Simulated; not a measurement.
# Single-point calculation of LaSn15O32 (charge −1) (part 1 of 3)

The run: single-point calculation of LaSn15O32 (defect cell, 48 atoms in the cell, total charge −1). Method and program: DFT PBE, scalar-relativistic, plane waves, PAW, spin-polarised.

The structure derives from a Materials Project entry.

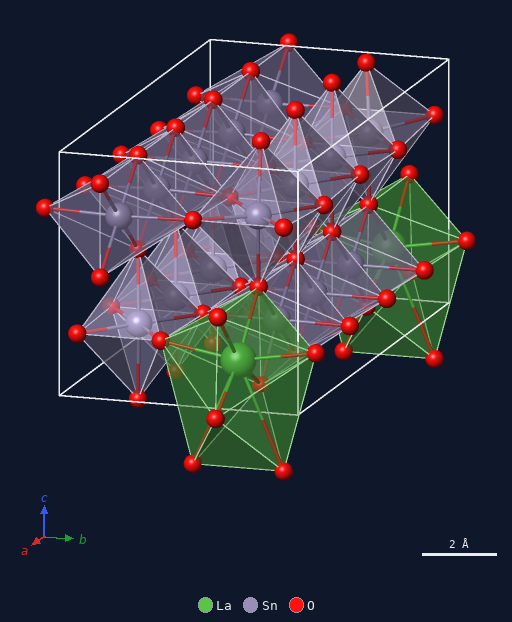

Figure 1. The structure (polyhedral view of the cell of the calculation, seen slightly off an axis; polyhedra are completed across the faces of the cell).

**Input file**
```yaml
crystal:
  lattice:
    - [12.995588, 0.0, 0.0]
    - [0.0, 6.82894, 0.0]
    - [0.0, 0.0, 6.828042]
  atoms:
    - { symbol: La, position: [-7.07248e-05, 0.7505616667, 0.2052125873], spin: 0.2 }
    - { symbol: Sn, position: [0.2515635656, 0.2499499482, 0.752631917] }
    - { symbol: Sn, position: [0.4999325916, 0.7499368919, 0.2500600852] }
    - { symbol: Sn, position: [0.7482863027, 0.2499852835, 0.7526407476] }
    - { symbol: Sn, position: [-7.46355e-05, 0.2500095763, 0.7563791115] }
    - { symbol: Sn, position: [0.2562542608, 0.7501444607, 0.2536794134] }
    - { symbol: Sn, position: [0.4999289699, 0.2500010315, 0.7521629415] }
    - { symbol: Sn, position: [0.7436064389, 0.750102898, 0.2536978686] }
    - { symbol: Sn, position: [0.1296191449, 0.2503914567, 0.2559618382] }
    - { symbol: Sn, position: [0.6232772478, 0.2498812054, 0.2527008177] }
    - { symbol: Sn, position: [0.3763628824, 0.7500038912, 0.7518592572] }
    - { symbol: Sn, position: [0.8696803568, 0.7499233726, 0.7389690795] }
    - { symbol: Sn, position: [0.3765726129, 0.2499844421, 0.2526875602] }
    - { symbol: Sn, position: [0.8702342442, 0.2504486788, 0.255977195] }
    - { symbol: Sn, position: [0.1301816796, 0.7499090665, 0.7389392392] }
    - { symbol: Sn, position: [0.6234964018, 0.7500138411, 0.7518734475] }
    - { symbol: O, position: [0.1265749518, 0.2498771323, 0.948337017] }
    - { symbol: O, position: [0.3791079783, 0.7499983515, 0.4455477968] }
    - { symbol: O, position: [0.6239490281, 0.2498221844, 0.9464699401] }
    - { symbol: O, position: [0.864640911, 0.7496579425, 0.4448647614], spin: 0.2 }
    - { symbol: O, position: [0.2527124437, 0.4428534792, 0.2539858514] }
    - { symbol: O, position: [0.7471090821, 0.4427890347, 0.2538494418] }
    - { symbol: O, position: [-7.41321e-05, 0.9401872556, 0.7652955185] }
    - { symbol: O, position: [0.4999305208, 0.9441179034, 0.7524578528] }
    - { symbol: O, position: [0.1352125419, 0.7499524569, 0.4448337196], spin: 0.2 }
    - { symbol: O, position: [0.3759024351, 0.249977775, 0.9464625312] }
    - { symbol: O, position: [0.6207557757, 0.749929736, 0.4455668789] }
    - { symbol: O, position: [0.8732867817, 0.249894381, 0.9483358018] }
    - { symbol: O, position: [0.2526029735, 0.0573948737, 0.2540057159] }
    - { symbol: O, position: [0.7472780184, 0.0573338981, 0.2541364537] }
    - { symbol: O, position: [-6.16959e-05, 0.5597701634, 0.7653687019] }
    - { symbol: O, position: [0.4999254758, 0.5558803393, 0.752459715] }
    - { symbol: O, position: [-6.31304e-05, 0.4256813905, 0.2592790008], spin: 0.2 }
    - { symbol: O, position: [0.4999382838, 0.443525679, 0.2510942381] }
    - { symbol: O, position: [0.2548970968, 0.9473067702, 0.7409405241] }
    - { symbol: O, position: [0.7449664151, 0.947328872, 0.7408051035] }
    - { symbol: O, position: [-8.90097e-05, 0.075166107, 0.2598683372], spin: 0.2 }
    - { symbol: O, position: [0.4999101846, 0.056420973, 0.2511346049] }
    - { symbol: O, position: [0.2549481365, 0.5526152147, 0.7408713821] }
    - { symbol: O, position: [0.7449000946, 0.5526271009, 0.7410581745] }
    - { symbol: O, position: [0.1506362832, 0.7498427622, 0.0342416969], spin: 0.2 }
    - { symbol: O, position: [0.3766535605, 0.2499220643, 0.5580830884] }
    - { symbol: O, position: [0.6214935236, 0.7501780423, 0.057073951] }
    - { symbol: O, position: [0.8745683814, 0.2502411901, 0.5625128309] }
    - { symbol: O, position: [0.1252740471, 0.2502348423, 0.5625084462] }
    - { symbol: O, position: [0.3783631394, 0.750141592, 0.0570606609] }
    - { symbol: O, position: [0.6231992029, 0.250010394, 0.5580849557] }
    - { symbol: O, position: [0.84921579, 0.7499158576, 0.0342515473], spin: 0.2 }
magnetization:
  spin_polarized: true
total_charge: -1
basis:
  ecutwfc: 420
  fft_grid_basis: typed
kpoints:
  mp_grid: { grid: [1, 2, 2] }
hamiltonian:
  xc: pbe
  pseudopotentials: { kind: paw }
scf:
  occupations: { method: gaussian, width: 0.05 }
output:
  forces: true
  stress: false
  eigenvalues: true
  bader: true
  write_density: true
  volumetric_format: npy
  populations: true
```

Launch command:
```bash
dft run input.yaml --threads 4 --pin off --max-ram 10240MiB --backend cpu --events-out ev --progress --plain --runs-dir out
```

**What the program printed**
```
La: projections on atomic orbitals take those of the free atom [Kr 4d10] 4f0 5s2 5p6 5d1 6s2, of charge +0.00 (hamiltonian.pseudopotentials.projection_atoms); the dataset's partial waves leave at most 1.9e-5 of an orbital's norm unspanned inside its sphere
Engine: dft, aarch64-unknown-linux-gnu
Pseudopotentials: kind: paw
Pseudopotential: La, paw, valence charge 11, recommended cutoff 420 eV (normal), La.paw
Pseudopotential: Sn, paw, valence charge 14, recommended cutoff 420 eV (normal), Sn.paw
Pseudopotential: O, paw, valence charge 6, recommended cutoff 420 eV (normal), O.paw
Functional definition: PBE
  parameter kappa = 0.804
  parameter beta = 0.06672455060314922
  exchange = pbe_x(kappa = kappa, mu = beta*pi^2/3)
  correlation = pbe_c(beta = beta)
Crystal: 48 atoms, lattice volume = 605.962 Å³
Basis set: ecut = 420 eV, 11855 PW (Γ), exchange–correlation on 180×96×96 points (8 copies of the dense FFT grid, shifted against one another)
Bands: 256, of which v1, the nominal top of the filled ones, is band 207 counted from 1 (206 counted from 0)
Symmetry: 1 space group operations
Space group: P1 (ITA 1), of the structure as read, at distance tolerance 8.5e-5 Å
Magnetic group: BNS 1.1 (UNI 1), of the structure as read, at distance tolerance 8.5e-5 Å
k-points: 4
Non-local potential: La, projectors of the file, l = 0: 3, l = 1: 2, l = 2: 2, l = 3: 3
Non-local potential: Sn, projectors of the file, l = 0: 2, l = 1: 2, l = 2: 2, l = 3: 2
Non-local potential: O, projectors of the file, l = 0: 2, l = 1: 2, l = 2: 1
PAW form: soft (Blöchl's): semilocal exchange-correlation on the pseudo side does not see the compensation charge
PAW one-centre angular grid: La, 590 points (default); XC on 64 Gauss nodes
PAW one-centre angular grid: Sn, 590 points (default); XC on 64 Gauss nodes
PAW one-centre angular grid: O, 110 points (default); XC on 64 Gauss nodes
Initial density: superposition of atomic densities (chi_scale 0.1, normalization cell, long waves kept (reshape's long-wave potential 0.52 eV rms))
Starting moments: Σ|m| = 1.4 μB on 7 of 48 sites
Initial wavefunctions: pseudopotential atomic-orbital guess
Functional: x = pbe(κ = 0.804, μ = 0.2195149727645171), c = pbe(β = 0.06672455060314922)
SCF iter   1: F=—  HF=-114762.875390 eV  |F-HF|=—  |Δ(HF+E_count)|=         —  Δρ=6.20e-2 (↑6.20e-2 ↓5.27e-2)  dr2=1.45e2  dr2_m=3.66e-1  M=0.473 μB ∫|m|=0.629 μB  β_m=0.30  ethr=3.10e-3  ⟨swp⟩=5.0  Hψ=8171  notcnv=0  defer=117
Mixer restart at iter 1: flushing history
preconditioner: auto → Kerker (q_TF=auto, 2.560 Å⁻¹)  [metal: Δε(μ)=0.019 eV  Ē_g=17.732 eV  σ=0.050 eV  W_gap=0.21  n_scr=166 (ndim 8)  ℏωp=30.6 eV  f_vac=0.000  D(μ)=10.87/eV (n_scr^D=54)]
spin=Collinear: Kerker preconditioning applied to the charge; magnetization (m = ρ↑ − ρ↓) channel mixes plain (no charge-response kernel on spin).
SCF iter   2: F=—  HF=-114753.774859 eV  |F-HF|=—  |Δ(HF+E_count)|=    9.10e0  Δρ=3.02e-2 (↑2.92e-2 ↓3.02e-2)  dr2=2.14e1  dr2_m=1.58e-1  M=0.000 μB ∫|m|=0.094 μB  β_m=0.32  ethr=3.10e-3  ⟨swp⟩=4.1  Hψ=4128  notcnv=0  defer=329
preconditioner: auto → Resta (q_TF=auto, 2.560 Å⁻¹)  ε∞=3.7  [insulator: Δε(μ)=0.601 eV  Ē_g=18.515 eV  σ=0.050 eV  W_gap=1.00  n_scr=166 (ndim 8)  ℏωp=30.6 eV  f_vac=0.000  D(μ)=0.00/eV (n_scr^D=0)  ε∞_Penn≈3.7]
spin=Collinear: Resta preconditioning applied to the charge; magnetization (m = ρ↑ − ρ↓) channel mixes plain (no charge-response kernel on spin).
SCF iter   3: F=—  HF=-114758.066435 eV  |F-HF|=—  |Δ(HF+E_count)|=    4.29e0  Δρ=2.03e-2 (↑1.96e-2 ↓2.03e-2)  dr2=1.02e1  dr2_m=6.53e-2  M=0.000 μB ∫|m|=0.116 μB  β_m=0.55  ethr=3.10e-3  ⟨swp⟩=2.0  Hψ=2473  notcnv=0  defer=338
SCF iter   4: F=—  HF=-114761.852254 eV  |F-HF|=—  |Δ(HF+E_count)|=    3.79e0  Δρ=5.75e-3 (↑5.75e-3 ↓5.34e-3)  dr2=7.25e-1  dr2_m=1.65e-3  M=0.000 μB ∫|m|=0.038 μB  β_m=0.58  ethr=2.45e-3  ⟨swp⟩=2.8  Hψ=4059  notcnv=0  defer=336
SCF iter   5: F=—  HF=-114761.678951 eV  |F-HF|=—  |Δ(HF+E_count)|=   1.73e-1  Δρ=2.44e-3 (↑2.44e-3 ↓2.25e-3)  dr2=1.27e-1  dr2_m=2.47e-4  M=0.000 μB ∫|m|=0.018 μB  β_m=0.75  ethr=1.75e-4  ⟨swp⟩=2.0  Hψ=3994  notcnv=0  defer=336
SCF iter   6: F=—  HF=-114761.748012 eV  |F-HF|=—  |Δ(HF+E_count)|=   6.91e-2  Δρ=1.24e-3 (↑1.24e-3 ↓1.17e-3)  dr2=3.12e-2  dr2_m=4.88e-5  M=-0.002 μB ∫|m|=0.003 μB  β_m=0.67  ethr=3.06e-5  ⟨swp⟩=2.0  Hψ=3104  notcnv=0  defer=336
SCF iter   7: F=—  HF=-114761.749102 eV  |F-HF|=—  |Δ(HF+E_count)|=   1.09e-3  Δρ=5.53e-4 (↑5.53e-4 ↓4.64e-4)  dr2=6.81e-3  dr2_m=2.58e-5  M=-0.004 μB ∫|m|=0.004 μB  β_m=0.76  ethr=7.55e-6  ⟨swp⟩=2.0  Hψ=3657  notcnv=0  defer=336
SCF iter   8: F=—  HF=-114761.749871 eV  |F-HF|=—  |Δ(HF+E_count)|=   7.69e-4  Δρ=2.51e-4 (↑2.51e-4 ↓2.31e-4)  dr2=1.91e-3  dr2_m=2.70e-5  M=-0.009 μB ∫|m|=0.010 μB  β_m=0.74  ethr=1.65e-6  ⟨swp⟩=2.0  Hψ=3704  notcnv=0  defer=336
SCF iter   9: F=—  HF=-114761.749780 eV  |F-HF|=—  |Δ(HF+E_count)|=   9.14e-5  Δρ=2.59e-4 (↑2.59e-4 ↓2.27e-4)  dr2=6.10e-4  dr2_m=2.50e-4  M=-0.027 μB ∫|m|=0.028 μB  β_m=0.84  ethr=4.60e-7  ⟨swp⟩=2.0  Hψ=3899  notcnv=0  defer=336
SCF iter  10: F=—  HF=-114761.749652 eV  |F-HF|=—  |Δ(HF+E_count)|=   1.27e-4  Δρ=2.40e-4 (↑2.40e-4 ↓1.79e-4)  dr2=1.24e-4  dr2_m=2.23e-4  M=-0.043 μB ∫|m|=0.046 μB  β_m=0.92  ethr=1.47e-7  ⟨swp⟩=2.0  Hψ=3704  notcnv=0  defer=336
SCF iter  11: F=—  HF=-114761.749651 eV  |F-HF|=—  |Δ(HF+E_count)|=   1.43e-6  Δρ=1.12e-4 (↑8.78e-5 ↓1.12e-4)  dr2=1.23e-4  dr2_m=2.34e-5  M=-0.043 μB ∫|m|=0.048 μB  β_m=0.94  ethr=2.99e-8  ⟨swp⟩=2.4  Hψ=3886  notcnv=0  defer=336
SCF iter  12: F=—  HF=-114761.749635 eV  |F-HF|=—  |Δ(HF+E_count)|=   1.56e-5  Δρ=5.14e-5 (↑5.14e-5 ↓3.07e-5)  dr2=1.61e-5  dr2_m=4.81e-6  M=-0.045 μB ∫|m|=0.051 μB  β_m=0.82  ethr=2.98e-8  ⟨swp⟩=2.0  Hψ=3060  notcnv=0  defer=336
SCF iter  13: F=—  HF=-114761.747208 eV  |F-HF|=—  |Δ(HF+E_count)|=   2.43e-3  Δρ=1.13e-5 (↑1.10e-5 ↓1.13e-5)  dr2=9.22e-7  dr2_m=2.72e-7  M=-0.046 μB ∫|m|=0.052 μB  β_m=0.80  ethr=3.89e-9  ⟨swp⟩=2.4  Hψ=3835  notcnv=0  defer=336
SCF iter  14: F=—  HF=-114761.747208 eV  |F-HF|=—  |Δ(HF+E_count)|=   1.82e-7  Δρ=5.07e-6 (↑5.07e-6 ↓4.22e-6)  dr2=2.68e-7  dr2_m=2.42e-8  M=-0.046 μB ∫|m|=0.052 μB  β_m=0.81  ethr=2.23e-10  ⟨swp⟩=2.4  Hψ=3701  notcnv=0  defer=336
SCF iter  15: F=—  HF=-114761.747208 eV  |F-HF|=—  |Δ(HF+E_count)|=   5.62e-8  Δρ=2.20e-6 (↑2.06e-6 ↓2.20e-6)  dr2=5.45e-8  dr2_m=9.26e-9  M=-0.046 μB ∫|m|=0.052 μB  β_m=0.76  ethr=6.47e-11  ⟨swp⟩=2.1  Hψ=3146  notcnv=0  defer=336
SCF iter  16: F=—  HF=-114761.747208 eV  |F-HF|=—  |Δ(HF+E_count)|=   5.27e-9  Δρ=6.16e-7 (↑5.93e-7 ↓6.16e-7)  dr2=6.40e-9  dr2_m=7.79e-11  M=-0.046 μB ∫|m|=0.052 μB  β_m=0.66  ethr=1.32e-11  ⟨swp⟩=2.0  Hψ=3295  notcnv=0  defer=336
SCF iter  17: F=—  HF=-114761.747208 eV  |F-HF|=—  |Δ(HF+E_count)|=  7.28e-11  Δρ=6.90e-7 (↑6.90e-7 ↓1.48e-7)  dr2=5.19e-9  dr2_m=6.54e-10  M=-0.046 μB ∫|m|=0.052 μB  β_m=0.82  ethr=1.55e-12  ⟨swp⟩=12.9  Hψ=11906  notcnv=0
SCF iter  18: F=-114761.747208 eV  HF=-114761.747208 eV  |F-HF|=6.40e-10  |Δ(HF+E_count)|=  4.37e-11  Δρ=3.01e-7 (↑3.01e-7 ↓9.27e-8)  dr2=8.04e-10  dr2_m=1.15e-10  M=-0.046 μB ∫|m|=0.052 μB  ethr=1.25e-12  ⟨swp⟩=2.4  Hψ=3715  notcnv=0
SCF 1 converged in 18 iterations: F = -114761.747208 eV  dr2 = 8.04e-10
  greatest PAW one-centre occupation: 0.996 electrons in one spin orbital (limit 2), on the Sn atom at site 2 (counted from 0), in its partial waves of l = 2
```

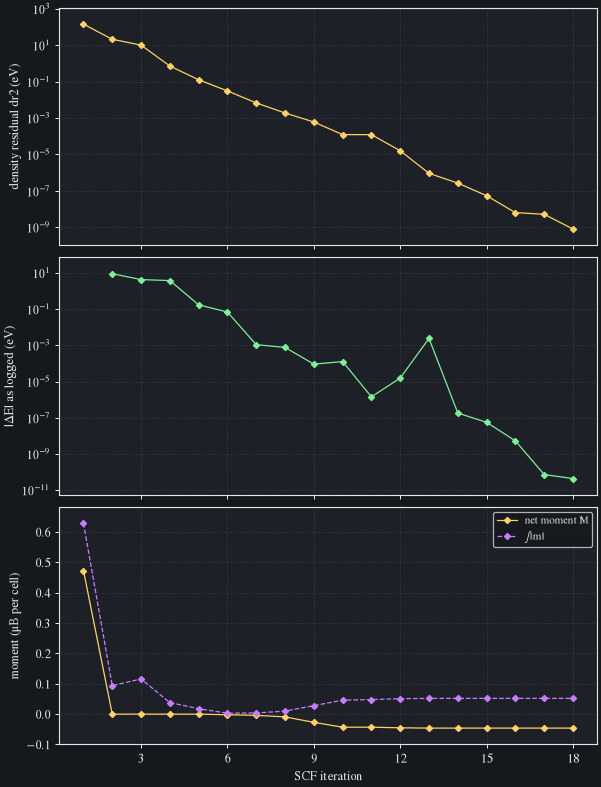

Figure 2. Convergence of the self-consistent field: density residual dr2, size of the energy change and magnetic moment against the SCF iteration. The residual falls at every step. The net moment goes from 0.5 to 0.0 μB per cell.

```
SCF converged after 18 iterations
Magnetization: -0.0457 μB (206.9772 up, 207.0228 down)
Absolute magnetization: 0.0522 μB (∫|ρ↑−ρ↓|, with the PAW one-centre terms)
Spin contamination: 0.0000 ħ² per cell (⟨S²⟩ above its minimum at these occupations)
```

The run behind this (48 atoms in its input) took 4.9 min of wall time on 4 threads of Arm Neoverse N1, with a peak memory of 3.2 GiB. The host was shared, so the time is rough. The program was a development build.
